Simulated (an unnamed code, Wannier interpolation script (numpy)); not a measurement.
**Strain and the Hall conductivities of CaIn**

Aim: follow the Hall conductivities of CaIn as the cell is strained.

Program: the unnamed code. Level of theory: PBE, plane waves, spinors with spin–orbit coupling; Wannier interpolation. Results are calculated unless marked as measured.

**1. Set-up**

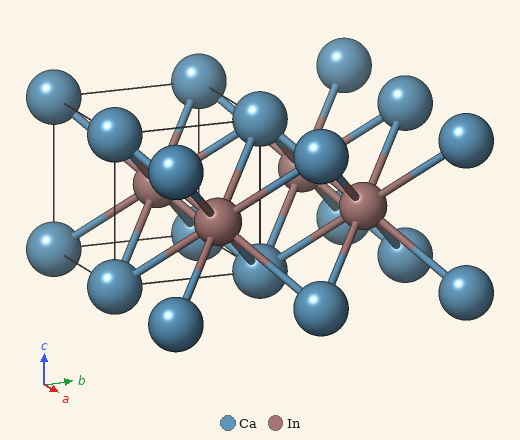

Start, viewed slightly off an axis; calcium blue, indium brown. 2×2×1 cells are drawn. Some periodic images of atoms are drawn too.

The cell is taken from the Materials Project. The cell comes from a database of computed structures and need not be a phase that has been made.

**2. Self-consistent run, the unnamed code**

A spin Hall current needs spin–orbit coupling here, so the states are spinors from the start. The run fixes the density and the energy scale for the windows of the Wannier step. A path through the zone is solved too, as a test for the model.

input.yaml reads:

```yaml
crystal:
  lattice:
    - [3.84336532, 0.0, 0.0]
    - [0.0, 3.84336532, 0.0]
    - [0.0, 0.0, 3.84336532]
  atoms:
    - { symbol: Ca, position: [0.0, 0.0, 0.0] }
    - { symbol: In, position: [0.5, 0.5, 0.5] }
kpoints:
  mp_grid: { grid: [6, 6, 6] }
  band_path:
    path:
      - [0.0, 0.0, 0.0]
      - [0.0, 0.5, 0.0]
      - [0.5, 0.5, 0.0]
      - [0.0, 0.0, 0.0]
      - [0.5, 0.5, 0.5]
      - [0.0, 0.5, 0.0]
    npoints: 15
scf:
  occupations: { method: fermi_dirac, width: 0.05 }
  n_extra_bands: 23
  max_iter: 120
hamiltonian:
  xc: pbe
magnetization:
  noncollinear: true
  spin_orbit: true
output:
  write_bands: true
  eigenvalues: true
checkpoint:
  write: ck
```

Command:

```sh
$ dft run input.yaml --threads 4 --pin off --max-ram 9216MiB --backend cpu --events-out ev --progress --plain --runs-dir out
```

Numbers of over 12 decimals in the logs are rounded to 6 here.

The log of the run:

```text
scf.n_extra_bands = 23 over 23 filled bands (N_el = 23.0): the run solves 46 bands
Engine: dft, x86_64-unknown-linux-gnu
Pseudopotentials: kind: paw_fr
Pseudopotential: Ca, paw_fr, valence charge 10, recommended cutoff 420 eV (normal), Ca.paw#standard-fr
Pseudopotential: In, paw_fr, valence charge 13, recommended cutoff 420 eV (normal), In.paw#standard-fr
Functional definition: PBE
[...]
k-point 0: bands = [... 19 lower, 1.1802, 9.7756, 9.7756, 9.7756, 9.7756, 11.2418, 11.2418, 11.6966, ... 19 higher]
  k-point 1: bands = [... 19 lower, 1.4763, 8.6190, 8.6190, 9.8854, 9.8854, 10.9491, 10.9491, 11.1642, ... 19 higher]
  k-point 2: bands = [... 19 lower, 2.2991, 6.5020, 6.5020, 10.1355, 10.1355, 10.4510, 10.4510, 10.6044, ... 19 higher]
  k-point 19: bands = [... 19 lower, 6.1156, 7.0584, 7.0584, 7.3033, 7.3033, 7.3033, 7.3033, 12.0185, ... 19 higher]
[key lines of the parts left out:]
SCF converged after 7 iterations
Magnetization: |M| = 0.0000 μB,  M = (+0.0000, +0.0000, +0.0000) μB
Free energy (F): -7417.629660 eV
Fermi energy:    8.794613 eV
```

Elapsed: 5.7 s, on 4 threads of Intel Xeon Platinum 8488C (Sapphire Rapids), shared host; peak memory 0.59 GiB.

This step gave:

* Fermi energy: 8.795 eV

The run, held to time reversal, converged; its Fermi energy lies at 8.79 eV on this program's zero.

**3. Overlaps and projections**

The dense sums are done on a tight-binding model made from this coarse mesh. The frozen window covers the Fermi energy, where the model has to be best; the outer window reaches high to give the trial orbitals states to project on.

Trial orbitals: Ca 4s, Ca 4p, Ca 3d, In 5s and In 5p (26 spinor functions). The windows are counted from the Fermi energy of the run before: outer to 26.7 eV above it, frozen to 3.0 eV.

input.yaml, the sections that differ from step 2:

```yaml
kpoints:
  mp_grid: { grid: [6, 6, 6] }
checkpoint:
  read: ck
output:
  wannier:
    kmesh: [4, 4, 4]
    projections:
      - { species: Ca, l: s, shell: 4 }
      - { species: Ca, l: p, shell: 4 }
      - { species: Ca, l: d, shell: 3 }
      - { species: In, l: s, shell: 5 }
      - { species: In, l: p, shell: 5 }
    seedname: w
    disentanglement: { window: [1.03, 35.53], frozen_window: [1.03, 11.79] }
# crystal, scf, hamiltonian, magnetization: as in step 2
```

The log of the run:

```text
Ca: the file doesn't list 3d, so it is added from the neutral free atom; the dataset's partial waves leave at most 8.5e-3 of an orbital's norm unspanned inside its sphere
Ca: the file doesn't list 4p, so it is added from the neutral free atom; the dataset's partial waves leave at most 1.1e-3 of an orbital's norm unspanned inside its sphere
[...]
Crystal: 2 atoms, lattice volume = 56.772 Å³
[...]
k-point 0: bands = [... 19 lower, 1.1802, 9.7757, 9.7757, 9.7757, 9.7757, 11.2418, 11.2418, 11.6966, ... 19 higher]
  k-point 1: bands = [... 19 lower, 1.4763, 8.6190, 8.6190, 9.8854, 9.8854, 10.9491, 10.9491, 11.1642, ... 19 higher]
  k-point 2: bands = [... 19 lower, 2.2991, 6.5020, 6.5020, 10.1355, 10.1355, 10.4510, 10.4510, 10.6044, ... 19 higher]
  k-point 19: bands = [... 19 lower, 6.1156, 7.0584, 7.0584, 7.3033, 7.3033, 7.3033, 7.3033, 12.0185, ... 19 higher]
[key lines of the parts left out:]
SCF converged after 2 iterations
Magnetization: |M| = 0.0000 μB,  M = (+0.0000, +0.0000, +0.0000) μB
Free energy (F): -7417.629660 eV
Fermi energy:    8.794627 eV
```

It took 10 s on 4 threads; peak memory 0.74 GiB.

The run warns that some states missed the solver's threshold; the test on the path below shows whether that reached the model.

The run wrote the overlaps, projections and energies for the next step.

**4. Interpolation on dense meshes**

The spin Berry curvature peaks sharply where spin–orbit coupling splits states near the Fermi energy, so the sum is repeated on finer meshes, and a temperature smooths the occupation step.

A script picks the subspace from the projections, lowers the spread by a short descent, and takes spin and orbital operators from the orthonormalised projections. Pairs of states closer than 0.02 eV are damped in the spin and orbital sums (the key broadening serves the optics alone). Meshes are rounded to multiples of the Wannier mesh, and the results are averaged over the point group, which imposes its zeros and equalities. The tops of the windows are set anew from the energies on the Wannier mesh. 

berry.in reads:

```
seed = w
model = projections
fermi_energy = 8.79461
temperature = 300
threads = 4
electrons = 5
meshes = 24 24 24  56 56 56  80 80 80
reduce_mesh = true
outer_window = 1.03 32.75
frozen_window = 1.03 11.79
subspace_iterations = 15
spread_steps = 150
start = atomic
broadening = 0.05
bands_file = bands.tsv
path = 0 0 0  0 0.5 0  0.5 0.5 0  0 0 0  0.5 0.5 0.5  0 0.5 0
check_window = 1.5
```

Command:

```sh
$ python berry.py berry.in
```

The log of the run:

```text
Wannier interpolation of Berry-phase quantities

 bands 80, functions 26, k-points 64 (4 4 4), neighbours 6
 states in the outer window: 50 to 58; frozen: 8 to 12
 subspace: Omega_I = 33.2992 A^2 after 15 iterations; least singular value of the projections 1.30e-01; spread descent 28 steps; share on the trial orbitals 0.9861
 total spread 55.4978 A^2
   n      centre (A)                     spread (A^2)
   1    0.0000    0.0000    0.0000     2.3864
   2    0.0000    0.0000    0.0000     2.3864
   3    0.0000    0.0000    0.0000     3.0301
   4    0.0000    0.0000    0.0000     3.0301
   5    0.0000    0.0000    0.0000     3.0301
   6    0.0000    0.0000    0.0000     3.0301
[...]
sums are averaged over 96 operations of the point group (48 with time reversal)
 Fermi level of the model for 5 electrons at 300 K: 8.5720 eV (-223 meV from the typed one)

 bands on the path within 1.5 eV of the Fermi level: miss against the run's own, r.m.s. 25.7 meV, largest 76 meV (542 levels)
 model ready after 5 s

 anomalous Hall conductivity at the Fermi level (S/cm)
   mesh            T = 0: yz          zx          xy    |  T: yz          zx          xy       seconds   points summed
   24   24   24          0.0         0.0         0.0  |         0.0         0.0         0.0       5.1     13824
   56   56   56          0.0         0.0         0.0  |         0.0         0.0         0.0       2.9      7680
   80   80   80          0.0         0.0         0.0  |         0.0         0.0         0.0       6.7     18304
 mesh 24 24 24: spin Hall z:xy x:yz y:zx      24.9      24.9      24.9; orbital     324.9     324.9     324.9; Nernst   0.000   0.000   0.000
 mesh 56 56 56: spin Hall z:xy x:yz y:zx      57.3      57.3      57.3; orbital     330.5     330.5     330.5; Nernst   0.000   0.000   0.000
 mesh 80 80 80: spin Hall z:xy x:yz y:zx      48.7      48.7      48.7; orbital     325.6     325.6     325.6; Nernst   0.000   0.000   0.000
 largest part removed by the averaging on the shifted mesh 24 24 24 (noise of model and mesh): ahc 0, shc 25, ohc 21

 at the Fermi level, T = 300 K: states below 4.999, density of states 0.902 /eV a cell
[...]
plasma energies xx yy zz (eV):    6.193    6.193    6.193
[...]
spin Hall conductivity ((hbar/e) S/cm); rows current, columns field
   x         0.0        0.0        0.0
             0.0        0.0       48.7
             0.0      -48.7        0.0
   y         0.0        0.0      -48.7
             0.0        0.0        0.0
            48.7        0.0        0.0
   z         0.0       48.7        0.0
           -48.7        0.0        0.0
             0.0        0.0        0.0
 orbital (atom-centred) Hall conductivity ((hbar/e) S/cm); rows current, columns field
   x         0.0        0.0        0.0
             0.0        0.0      325.6
             0.0     -325.6        0.0
   y         0.0        0.0     -325.6
             0.0        0.0        0.0
           325.6        0.0        0.0
   z         0.0      325.6        0.0
          -325.6        0.0        0.0
             0.0        0.0        0.0
[...]
done after 20 s
```

Elapsed: 20 s, on 4 threads; peak memory 0.24 GiB; 64 s of CPU time.

Counting electrons on the dense mesh moves the Fermi energy by -223 meV from the typed one; the mesh and smearing of the self-consistent run and the miss of the model all enter. All sums of the script use the moved value.

The model follows the run's bands within 1.5 eV of the Fermi energy to 26 meV r.m.s. and 76 meV at worst, inside the 50 and 400 meV that were set as limits.

On the meshes from coarse to fine the spin Hall component z:xy at 300 K reads 25, 57 and 49 (hbar/e) S/cm. The last step changes it by about 18 %, so the sum is not converged.

T = 300 K, mesh [80, 80, 80]. Spin Hall conductivity, z:xy = x:yz = y:zx against shift of the Fermi energy, zero at the neutral filling:

| shift of the Fermi energy (eV) | spin Hall conductivity, z:xy = x:yz = y:zx ((hbar/e) S/cm) |
| --- | --- |
| -1.4 | -116 |
| -1.2 | -11.1 |
| -1.0 | 68.7 |
| -0.8 | 88.7 |
| -0.6 | 93.9 |
| -0.4 | 91.1 |
| -0.2 | 77.9 |
| 0.0 | 48.7 |
| 0.2 | 1.2 |
| 0.4 | -30.5 |
| 0.6 | -42.9 |
| 0.8 | -48.3 |
| 1.0 | -44.5 |
| 1.2 | -11.9 |
| 1.4 | -3.10 |

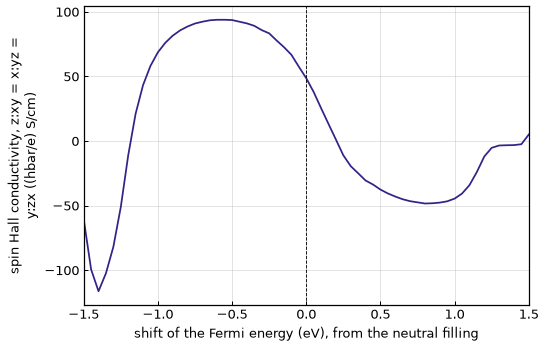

Spin Hall conductivity, z:xy = x:yz = y:zx against shift of the Fermi energy.

**5. SCF on spinors, the unnamed code**

The cell is changed (volume strain +0.060, counted from the unstrained cell), and the chain is run anew.

The cell differs from the one that the last finished run ended in (a 3.843 → 3.919 Å, b 3.843 → 3.919 Å, c 3.843 → 3.919 Å).

input.yaml, the sections that differ from step 3:

```yaml
crystal:
  lattice:
    - [3.91874456, 0.0, 0.0]
    - [0.0, 3.91874456, 0.0]
    - [0.0, 0.0, 3.91874456]
  atoms:
    - { symbol: Ca, position: [0.0, 0.0, 0.0] }
    - { symbol: In, position: [0.5, 0.5, 0.5] }
kpoints:
  mp_grid: { grid: [6, 6, 6] }
  band_path:
    path:
      - [0.0, 0.0, 0.0]
      - [0.0, 0.5, 0.0]
      - [0.5, 0.5, 0.0]
      - [0.0, 0.0, 0.0]
      - [0.5, 0.5, 0.5]
      - [0.0, 0.5, 0.0]
    npoints: 15
output:
  write_bands: true
  eigenvalues: true
checkpoint:
  write: ck
# scf, hamiltonian, magnetization: as in step 3
```

Command:

```sh
$ dft run input.yaml --threads 4 --pin off --max-ram 9216MiB --backend cpu --events-out ev --progress --plain --runs-dir out
```

The log of the run:

```text
[...]
Crystal: 2 atoms, lattice volume = 60.178 Å³
Basis set: ecut = 420 eV, 1189 PW (Γ)
Bands: 46, of which v1, the nominal top of the filled ones, is band 23 counted from 1 (22 counted from 0)
Symmetry: 48 space group operations + 48 with time reversal
[...]
k-points: 20 of 216
Projection manifold: j_resolved (fully-relativistic pseudo-atomic orbitals)
[...]
k-point 0: bands = [... 19 lower, 0.7817, 9.1643, 9.1643, 9.1643, 9.1643, 10.4724, 10.4724, 10.9087, ... 19 higher]
  k-point 1: bands = [... 19 lower, 1.0603, 7.9924, 7.9924, 9.2711, 9.2711, 10.2226, 10.2226, 10.4316, ... 19 higher]
  k-point 2: bands = [... 19 lower, 1.8311, 5.9376, 5.9376, 9.5143, 9.5143, 9.7719, 9.7719, 9.9211, ... 19 higher]
  k-point 19: bands = [... 19 lower, 5.3565, 6.5633, 6.5633, 6.7985, 6.7985, 6.7985, 6.7985, 11.1942, ... 19 higher]
[key lines of the parts left out:]
SCF converged after 7 iterations
Magnetization: |M| = 0.0000 μB,  M = (+0.0000, +0.0000, +0.0000) μB
Free energy (F): -7417.621018 eV
Fermi energy:    8.143400 eV
```

Run time: 6.1 s. Hardware: 4 threads; peak memory 0.57 GiB; 22 s of CPU time.

This step gave:

```yaml
fermi_energy: 8.143 eV
```

The run, held to time reversal, converged; its Fermi energy lies at 8.14 eV on this program's zero.

**6. The Wannier set**

The Wannier step is made anew for this run.

Trial orbitals: Ca 4s, Ca 4p, Ca 3d, In 5s and In 5p (26 spinor functions). The windows are counted from the Fermi energy of the run before: outer to 25.7 eV above it, frozen to 3.0 eV.

input.yaml, the sections that differ from step 5:

```yaml
kpoints:
  mp_grid: { grid: [6, 6, 6] }
checkpoint:
  read: ck
output:
  wannier:
    kmesh: [4, 4, 4]
    projections:
      - { species: Ca, l: s, shell: 4 }
      - { species: Ca, l: p, shell: 4 }
      - { species: Ca, l: d, shell: 3 }
      - { species: In, l: s, shell: 5 }
      - { species: In, l: p, shell: 5 }
    seedname: w
    disentanglement: { window: [0.63, 33.86], frozen_window: [0.63, 11.14] }
# crystal, scf, hamiltonian, magnetization: as in step 5
```

The log of the run:

```text
[...]
Crystal: 2 atoms, lattice volume = 60.178 Å³
Basis set: ecut = 420 eV, 1189 PW (Γ)
Bands: 46, of which v1, the nominal top of the filled ones, is band 23 counted from 1 (22 counted from 0)
Symmetry: 48 space group operations + 48 with time reversal
[...]
k-points: 20 of 216
Projection manifold: j_resolved (fully-relativistic pseudo-atomic orbitals)
[...]
k-point 0: bands = [... 19 lower, 0.7817, 9.1643, 9.1643, 9.1643, 9.1643, 10.4724, 10.4724, 10.9087, ... 19 higher]
  k-point 1: bands = [... 19 lower, 1.0603, 7.9924, 7.9924, 9.2711, 9.2711, 10.2226, 10.2226, 10.4316, ... 19 higher]
  k-point 2: bands = [... 19 lower, 1.8312, 5.9376, 5.9376, 9.5144, 9.5144, 9.7719, 9.7719, 9.9211, ... 19 higher]
  k-point 19: bands = [... 19 lower, 5.3566, 6.5633, 6.5633, 6.7985, 6.7985, 6.7985, 6.7985, 11.1942, ... 19 higher]
[key lines of the parts left out:]
SCF converged after 2 iterations
Magnetization: |M| = 0.0000 μB,  M = (+0.0000, +0.0000, +0.0000) μB
Free energy (F): -7417.621018 eV
Fermi energy:    8.143416 eV
```

Wall time 13 s (4 threads); peak memory 0.74 GiB; 43 s of CPU time.

The run warns that some states missed the solver's threshold; the test on the path below shows whether that reached the model.

The run wrote the overlaps, projections and energies for the next step.

**7. Berry-phase sums**

The script again builds its own model from the overlaps and sums it.

berry.in reads:

```
seed = w
model = projections
fermi_energy = 8.14340
temperature = 300
threads = 4
electrons = 5
meshes = 24 24 24  52 52 52  80 80 80
reduce_mesh = true
outer_window = 0.63 31.06
frozen_window = 0.63 11.14
subspace_iterations = 15
spread_steps = 150
start = atomic
broadening = 0.05
bands_file = bands.tsv
path = 0 0 0  0 0.5 0  0.5 0.5 0  0 0 0  0.5 0.5 0.5  0 0.5 0
check_window = 1.5
```

Command:

```sh
$ python berry.py berry.in
```

The log of the run:

```text
Wannier interpolation of Berry-phase quantities

 bands 80, functions 26, k-points 64 (4 4 4), neighbours 6
 states in the outer window: 50 to 58; frozen: 8 to 14
 subspace: Omega_I = 34.1886 A^2 after 15 iterations; least singular value of the projections 1.44e-01; spread descent 28 steps; share on the trial orbitals 0.9868
 total spread 57.3970 A^2
   n      centre (A)                     spread (A^2)
   1    0.0000    0.0000    0.0000     2.4630
   2    0.0000    0.0000    0.0000     2.4630
   3    0.0000    0.0000    0.0000     3.1736
   4    0.0000    0.0000    0.0000     3.1736
   5    0.0000    0.0000    0.0000     3.1734
   6    0.0000    0.0000    0.0000     3.1734
[...]
sums are averaged over 96 operations of the point group (48 with time reversal)
 Fermi level of the model for 5 electrons at 300 K: 7.9576 eV (-186 meV from the typed one)

 bands on the path within 1.5 eV of the Fermi level: miss against the run's own, r.m.s. 26.7 meV, largest 85 meV (566 levels)
 model ready after 5 s

 anomalous Hall conductivity at the Fermi level (S/cm)
   mesh            T = 0: yz          zx          xy    |  T: yz          zx          xy       seconds   points summed
   24   24   24          0.0         0.0         0.0  |         0.0         0.0         0.0       5.0     13824
   52   52   52          0.0         0.0         0.0  |         0.0         0.0         0.0       2.0      5376
   80   80   80          0.0         0.0         0.0  |         0.0         0.0         0.0       6.5     18304
 mesh 24 24 24: spin Hall z:xy x:yz y:zx      33.7      33.7      33.7; orbital     292.5     292.5     292.5; Nernst   0.000   0.000   0.000
 mesh 52 52 52: spin Hall z:xy x:yz y:zx      74.3      74.3      74.3; orbital     307.6     307.6     307.6; Nernst   0.000   0.000   0.000
 mesh 80 80 80: spin Hall z:xy x:yz y:zx      58.6      58.6      58.6; orbital     300.7     300.7     300.7; Nernst   0.000   0.000   0.000
 largest part removed by the averaging on the shifted mesh 24 24 24 (noise of model and mesh): ahc 0, shc 20, ohc 17

 at the Fermi level, T = 300 K: states below 4.999, density of states 0.937 /eV a cell
[...]
plasma energies xx yy zz (eV):    6.086    6.086    6.086
[...]
spin Hall conductivity ((hbar/e) S/cm); rows current, columns field
   x         0.0        0.0        0.0
             0.0        0.0       58.6
             0.0      -58.6        0.0
   y         0.0        0.0      -58.6
             0.0        0.0        0.0
            58.6        0.0        0.0
   z         0.0       58.6        0.0
           -58.6        0.0        0.0
             0.0        0.0        0.0
 orbital (atom-centred) Hall conductivity ((hbar/e) S/cm); rows current, columns field
   x         0.0        0.0        0.0
             0.0        0.0      300.7
             0.0     -300.7        0.0
   y         0.0        0.0     -300.7
             0.0        0.0        0.0
           300.7        0.0        0.0
   z         0.0      300.7        0.0
          -300.7        0.0        0.0
             0.0        0.0        0.0
[...]
done after 18 s
```

It took 18 s on 4 threads; peak memory 0.24 GiB.

Counting electrons on the dense mesh moves the Fermi energy by -186 meV from the typed one; the mesh and smearing of the self-consistent run and the miss of the model all enter. All sums of the script use the moved value.

The model follows the run's bands within 1.5 eV of the Fermi energy to 27 meV r.m.s. and 85 meV at worst, inside the 50 and 400 meV that were set as limits.

On the meshes from coarse to fine the spin Hall component z:xy at 300 K reads 34, 74 and 59 (hbar/e) S/cm. The last step changes it by about 27 %, so the sum is not converged.

(Continued in part 2 of 2.)

[Logs and program files are shortened in this print: banners, set-up blocks, solver, clock and traceback lines can be left out without a mark of their own.]

[Logs are printed without paths, hosts, clocks, repeated set-up lines and the standing remarks that a program may print on its own settings, such as how far it seeks lower states.]

[Hosts, paths, dates, database ids (printed as entryN), source tags and the programs' standing remarks are cut or masked in the printed files.]

[Where a cell is said to come from a database of computed structures, the database is the Materials Project.]

[Lattice constants of own cells that a recipe calls measured were typed without a cited source.]
